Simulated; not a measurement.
Geometry relaxation, with input and output: MnO$_{2}$ (part 1 of 3)

The run: geometry relaxation of MnO$_{2}$ (I4/m, 12 atoms in the cell). Method and program: DFT PBE+U, scalar-relativistic, plane waves, PAW, Ueff = 3.9 eV on Mn d, spin-polarised.

The structure derives from an entry of the Crystallography Open Database. Figures and captions count atoms from 1; the log counts them from 0 in places.

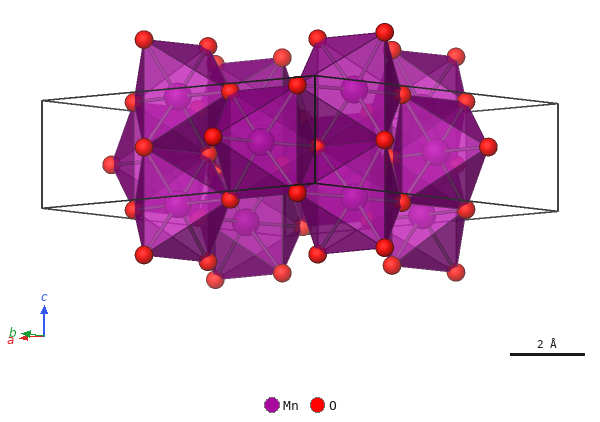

*The input geometry (polyhedral view of the cell 2 times as large as that of the calculation, set on its symmetry axes, seen at an oblique angle; polyhedra are completed across the faces of the cell).*

### Key numbers

| quantity | value |
| --- | --- |
| outcome | converged |
| space group (tolerance 0.01 Å) | I4/m (87) |
| electrons treated | 108 |
| free energy | −20124.9699 eV |
| Fermi energy | 6.753 eV |
| gap on the k-point mesh | 1.14 eV |
| net moment of the cell | 12.00 μB |
| integrated absolute moment | 14.47 μB |
| pressure | 0.04 GPa |
| final volume | 142.79 Å³ |
| largest force (length of the vector) at the end | 0.012 eV/Å |
| final cell | a = 7.142 Å, b = 7.142 Å, c = 7.142 Å, α = 92.40°, β = 92.40°, γ = 156.40° |
| hardware | 4 threads of Arm Neoverse V1, 24 GiB of memory available, shared host |
| wall time | 3.8 min (CPU time 14 min) |
| peak memory | 1.6 GiB |

### The input
```yaml
crystal:
  lattice:
    - [-4.9395542745, 4.9395542745, 1.4630286153]
    - [4.9395542745, -4.9395542745, 1.4630286153]
    - [4.9395542745, 4.9395542745, -1.4630286153]
  atoms:
    - { symbol: Mn, position: [0.6510284666, 0.8328156601, 0.4838441267], spin: 3.08 }
    - { symbol: Mn, position: [0.8328156601, 0.3489715334, 0.1817871935], spin: 3.08 }
    - { symbol: Mn, position: [0.3489715334, 0.1671843399, 0.5161558733], spin: 3.08 }
    - { symbol: Mn, position: [0.1671843399, 0.6510284666, 0.8182128065], spin: 3.08 }
    - { symbol: O, position: [0.1558584233, 0.2036062802, 0.3594647034] }
    - { symbol: O, position: [0.2036062802, 0.8441415767, 0.0477478569] }
    - { symbol: O, position: [0.8441415767, 0.7963937198, 0.6405352966] }
    - { symbol: O, position: [0.7963937198, 0.1558584233, 0.9522521431] }
    - { symbol: O, position: [0.1648260724, 0.4567103318, 0.6215364042] }
    - { symbol: O, position: [0.4567103318, 0.8351739276, 0.2918842595] }
    - { symbol: O, position: [0.8351739276, 0.5432896682, 0.3784635958] }
    - { symbol: O, position: [0.5432896682, 0.1648260724, 0.7081157405] }
basis:
  ecutwfc: 420
  ecutrho_ratio: 4
kpoints:
  mp_grid: { grid: [8, 8, 8] }
hamiltonian:
  xc: pbe
  hubbard:
    sites:
      - { species: Mn, l: d, u_eff: 3.9, starting_ns: start.occupation_matrices }
    ns_hold: { iters: 6 }
scf:
  occupations: { method: gaussian, width: 0.05 }
  lower_state_search: "off"
output:
  forces: true
  stress: true
  eigenvalues: true
  populations: true
magnetization:
  spin_polarized: true
relax:
  f_tol: 0.01
  max_steps: 40
  cell: { stress_tol: 0.1, fix: [volume] }
```

Run as:
```bash
dft run input.yaml --threads 4 --pin off --max-ram 10240MiB --backend cpu --events-out ev --progress --plain --runs-dir out
```

### The program's output
```
basis.fft_grid_basis auto: the FFT boxes are laid along the combinations [[1, 1, 0], [0, 1, 0], [0, 0, 1]] of the cell's own vectors, 2.926, 7.137 and 7.137 Å long. The dense box has 20×48×48 points. Along the cell's own vectors, as sized, it would have 48×48×48, 2.40 times as many. Of the 8 symmetry operations that the crystal satisfies within crystal.symmetry.tolerance (time reversal apart; of a slab, those that keep its plane) the dense box along the cell's own vectors carries 8, and the one as laid loses 6 of those. basis.fft_grid_basis: typed keeps the cell's own vectors: state it where this run's energies or levels are differenced outside the engine with another run's, or held beside a run that keeps those vectors.
Mn: projections on atomic orbitals take those of the free atom [Ne] 3s2 3p6 3d5 4s2, of charge +0.00 (hamiltonian.pseudopotentials.projection_atoms); the dataset's partial waves leave at most 9.0e-7 of an orbital's norm unspanned inside its sphere
O: projections on atomic orbitals take those of the free atom [He] 2s2 2p4, of charge +0.00 (hamiltonian.pseudopotentials.projection_atoms); the dataset's partial waves leave at most 1.9e-8 of an orbital's norm unspanned inside its sphere
hamiltonian.hubbard.sites[].starting_ns: atoms 0, 1, 2, 3 take their starting occupation matrices from start.occupation_matrices, whose run converged (SHA-256 )
Engine: dft, aarch64-unknown-linux-gnu
Pseudopotentials: kind: paw
Pseudopotential: Mn, paw, valence charge 15, recommended cutoff 420 eV (normal), Mn.paw
Pseudopotential: O, paw, valence charge 6, recommended cutoff 420 eV (normal), O.paw
Functional definition: PBE
  parameter kappa = 0.804
  parameter beta = 0.06672455060314922
  exchange = pbe_x(kappa = kappa, mu = beta*pi^2/3)
  correlation = pbe_c(beta = beta)
Crystal: 12 atoms, lattice volume = 142.787 Å³
Basis set: ecut = 420 eV, 2785 PW (Γ), FFT grids on a1+a2, a2, a3, exchange–correlation on 40×96×96 points (8 copies of the dense FFT grid, shifted against one another)
Bands: 73, of which v1, the nominal top of the filled ones, is band 54 counted from 1 (53 counted from 0)
Symmetry: 8 space group operations
Space group: I4/m (ITA 87), of the structure as read, at distance tolerance 5.2e-5 Å
Magnetic group: BNS 87.75 (UNI 735), of the structure as read, at distance tolerance 5.2e-5 Å
k-points: 78 of 512
Non-local potential: Mn, projectors of the file, l = 0: 3, l = 1: 2, l = 2: 3, l = 3: 1
Non-local potential: O, projectors of the file, l = 0: 2, l = 1: 2, l = 2: 1
PAW form: soft (Blöchl's): semilocal exchange-correlation on the pseudo side does not see the compensation charge
PAW one-centre angular grid: Mn, 590 points (default); XC on 64 Gauss nodes
PAW one-centre angular grid: O, 110 points (default); XC on 64 Gauss nodes
Initial density: superposition of atomic densities (chi_scale 0.1, normalization cell, long waves kept (reshape's long-wave potential 0.36 eV rms))
Starting moments: Σ|m| = 12.32 μB on 4 of 12 sites
Initial wavefunctions: pseudopotential atomic-orbital guess
Functional: x = pbe(κ = 0.804, μ = 0.2195149727645171), c = pbe(β = 0.06672455060314922)
SCF iter   1: F=—  HF=-20128.893119 eV  |F-HF|=—  |Δ(HF+E_count)|=         —  Δρ=1.27e-1 (↑1.27e-1 ↓8.48e-2)  dr2=6.68e1  dr2_m=1.30e0  M=12.000 μB ∫|m|=13.587 μB  β_m=1.00  ethr=3.10e-3  ⟨swp⟩=7.5  Hψ=45780  notcnv=0  defer=5
preconditioner: auto → Resta (q_TF=auto, 2.604 Å⁻¹)  ε∞=7.2  [insulator: Δε(μ)=0.165 eV  Ē_g=10.885 eV  σ=0.050 eV  W_gap=0.97  n_scr=48 (ndim 8)  ℏωp=27.1 eV  f_vac=0.162  D(μ)=0.01/eV (n_scr^D=0)  ε∞_Penn≈7.2]
spin=Collinear: Resta preconditioning applied to the charge; magnetization (m = ρ↑ − ρ↓) channel mixes plain (no charge-response kernel on spin).
SCF iter   2: F=—  HF=-20125.530719 eV  |F-HF|=—  |Δ(HF+E_count)|=    3.36e0  Δρ=6.23e-2 (↑5.69e-2 ↓6.23e-2)  dr2=1.36e1  dr2_m=4.95e-1  M=12.000 μB ∫|m|=13.617 μB  β_m=1.00  ethr=3.10e-3  ⟨swp⟩=3.4  Hψ=26008  notcnv=0  defer=1195
SCF iter   3: F=—  HF=-20124.220262 eV  |F-HF|=—  |Δ(HF+E_count)|=    1.31e0  Δρ=2.68e-2 (↑1.83e-2 ↓2.68e-2)  dr2=1.91e0  dr2_m=8.34e-2  M=12.000 μB ∫|m|=14.129 μB  β_m=1.00  ethr=3.10e-3  ⟨swp⟩=3.6  Hψ=20760  notcnv=0  defer=1192
SCF iter   4: F=—  HF=-20124.892918 eV  |F-HF|=—  |Δ(HF+E_count)|=   6.73e-1  Δρ=2.93e-2 (↑2.93e-2 ↓1.65e-2)  dr2=3.17e0  dr2_m=7.41e-2  M=12.000 μB ∫|m|=14.534 μB  β_m=1.00  ethr=1.77e-3  ⟨swp⟩=3.0  Hψ=20900  notcnv=0  defer=1179
SCF iter   5: F=—  HF=-20124.730069 eV  |F-HF|=—  |Δ(HF+E_count)|=   1.63e-1  Δρ=5.46e-3 (↑5.46e-3 ↓5.26e-3)  dr2=1.45e-1  dr2_m=5.48e-3  M=12.000 μB ∫|m|=14.435 μB  β_m=1.00  ethr=1.77e-3  ⟨swp⟩=2.2  Hψ=14706  notcnv=0  defer=1179
SCF iter   6: F=—  HF=-20124.860092 eV  |F-HF|=—  |Δ(HF+E_count)|=   1.30e-1  Δρ=8.84e-3 (↑8.84e-3 ↓5.61e-3)  dr2=2.76e-1  dr2_m=5.44e-3  M=12.000 μB ∫|m|=14.350 μB  β_m=0.30  ethr=1.34e-4  ⟨swp⟩=2.2  Hψ=18716  notcnv=0  defer=1169
Mixer restart at iter 6: flushing history
spin-set hold released at iteration 6 (site moments contracting): the magnetisation degrees of freedom join the quasi-Newton model from the next iteration; the mixer history was flushed
SCF iter   7: F=—  HF=-20124.894767 eV  |F-HF|=—  |Δ(HF+E_count)|=   3.47e-2  Δρ=2.83e-3 (↑2.83e-3 ↓2.14e-3)  dr2=4.04e-2  dr2_m=5.71e-4  M=12.000 μB ∫|m|=14.434 μB  β_m=0.30  ethr=1.34e-4  ⟨swp⟩=2.0  Hψ=16562  notcnv=0  defer=1169
Mixer restart at iter 7: flushing history
SCF iter   8: F=—  HF=-20124.926007 eV  |F-HF|=—  |Δ(HF+E_count)|=         —  Δρ=1.53e-3 (↑1.50e-3 ↓1.53e-3)  dr2=2.20e-2  dr2_m=3.12e-4  M=12.000 μB ∫|m|=14.433 μB  β_m=0.30  ethr=3.74e-5  ⟨swp⟩=2.0  Hψ=14456  notcnv=0  defer=1169
SCF iter   9: F=—  HF=-20124.944369 eV  |F-HF|=—  |Δ(HF+E_count)|=   1.84e-2  Δρ=1.23e-3 (↑1.23e-3 ↓1.17e-3)  dr2=1.71e-2  dr2_m=2.60e-4  M=12.000 μB ∫|m|=14.441 μB  β_m=0.65  ethr=2.04e-5  ⟨swp⟩=1.5  Hψ=11143  notcnv=0  defer=1169
SCF iter  10: F=—  HF=-20124.966458 eV  |F-HF|=—  |Δ(HF+E_count)|=   2.21e-2  Δρ=1.34e-3 (↑1.34e-3 ↓1.30e-3)  dr2=1.12e-2  dr2_m=8.27e-5  M=12.000 μB ∫|m|=14.461 μB  β_m=0.56  ethr=1.59e-5  ⟨swp⟩=2.4  Hψ=17465  notcnv=0  defer=1169
SCF iter  11: F=—  HF=-20124.965869 eV  |F-HF|=—  |Δ(HF+E_count)|=   5.89e-4  Δρ=7.63e-4 (↑7.63e-4 ↓3.41e-4)  dr2=4.94e-3  dr2_m=1.16e-4  M=12.000 μB ∫|m|=14.478 μB  β_m=0.73  ethr=1.04e-5  ⟨swp⟩=2.5  Hψ=16961  notcnv=0  defer=1169
SCF iter  12: F=—  HF=-20124.967275 eV  |F-HF|=—  |Δ(HF+E_count)|=   1.41e-3  Δρ=1.95e-4 (↑1.95e-4 ↓1.60e-4)  dr2=5.16e-4  dr2_m=1.63e-6  M=12.000 μB ∫|m|=14.490 μB  β_m=0.80  ethr=4.57e-6  ⟨swp⟩=2.1  Hψ=13302  notcnv=0  defer=1169
SCF iter  13: F=—  HF=-20124.967513 eV  |F-HF|=—  |Δ(HF+E_count)|=   2.38e-4  Δρ=2.32e-4 (↑2.32e-4 ↓1.34e-4)  dr2=2.17e-4  dr2_m=5.50e-6  M=12.000 μB ∫|m|=14.493 μB  β_m=0.68  ethr=4.77e-7  ⟨swp⟩=2.0  Hψ=14612  notcnv=0  defer=1169
SCF iter  14: F=—  HF=-20124.967473 eV  |F-HF|=—  |Δ(HF+E_count)|=   4.01e-5  Δρ=8.48e-5 (↑8.48e-5 ↓6.01e-5)  dr2=1.65e-5  dr2_m=4.58e-6  M=12.000 μB ∫|m|=14.493 μB  β_m=0.84  ethr=2.01e-7  ⟨swp⟩=2.2  Hψ=14220  notcnv=0  defer=1169
SCF iter  15: F=—  HF=-20124.967467 eV  |F-HF|=—  |Δ(HF+E_count)|=   5.94e-6  Δρ=3.30e-5 (↑2.01e-5 ↓3.30e-5)  dr2=2.40e-6  dr2_m=3.43e-7  M=12.000 μB ∫|m|=14.491 μB  β_m=0.89  ethr=1.53e-8  ⟨swp⟩=2.2  Hψ=15901  notcnv=0  defer=1169
SCF iter  16: F=—  HF=-20124.967466 eV  |F-HF|=—  |Δ(HF+E_count)|=   1.40e-6  Δρ=1.60e-5 (↑1.60e-5 ↓7.34e-6)  dr2=2.61e-7  dr2_m=1.44e-7  M=12.000 μB ∫|m|=14.489 μB  β_m=0.91  ethr=2.22e-9  ⟨swp⟩=2.6  Hψ=16966  notcnv=0  defer=1169
SCF iter  17: F=—  HF=-20124.967466 eV  |F-HF|=—  |Δ(HF+E_count)|=   1.08e-7  Δρ=1.32e-5 (↑1.32e-5 ↓3.88e-6)  dr2=3.78e-7  dr2_m=3.17e-8  M=12.000 μB ∫|m|=14.488 μB  β_m=0.96  ethr=9.26e-11  ⟨swp⟩=14.8  Hψ=52050  notcnv=0
SCF iter  18: F=-20124.967466 eV  HF=-20124.967466 eV  |F-HF|=4.73e-9  |Δ(HF+E_count)|=   2.58e-8  Δρ=1.76e-6 (↑5.66e-7 ↓1.76e-6)  dr2=5.99e-9  dr2_m=8.31e-10  M=12.000 μB ∫|m|=14.488 μB  ethr=9.26e-11  ⟨swp⟩=3.2  Hψ=39200  notcnv=0
SCF 1 converged in 18 iterations: F = -20124.967466 eV  dr2 = 5.99e-9
  greatest PAW one-centre occupation: 1.000 electrons in one spin orbital (limit 2), on the Mn atom at site 3 (counted from 0), in its partial waves of l = 0
relax step   1: F+E_penalty+E_count = -20124.96746583 eV  Δ(F+E_penalty+E_count) = +0.000e0 eV  max|allowed force component| = 8.471e-2 eV/Å  Δτ_max = 0.0000 Å  P = -0.447 GPa  Ω = 142.787 Å³  fix = [volume]  reactions: volume -0.447 GPa  (18 SCF iters, dr2 threshold 1.00e-7 eV, accepted)
Basis set: ecut = 420 eV, 2769 PW (Γ), FFT grids on a1+a2, a2, a3, exchange–correlation on 40×96×96 points (8 copies of the dense FFT grid, shifted against one another)
Initial density: handed on by an earlier stage of this run
Starting moments: Σ|m| = 12.32 μB on 4 of 12 sites; this step starts from the density that it was given
Initial wavefunctions: those handed on with the density
iter 1 solved again at ethr=6.24e-7 eV; its pass at ethr=3.10e-3 eV (dr2=6.74e-4 eV) is discarded
```
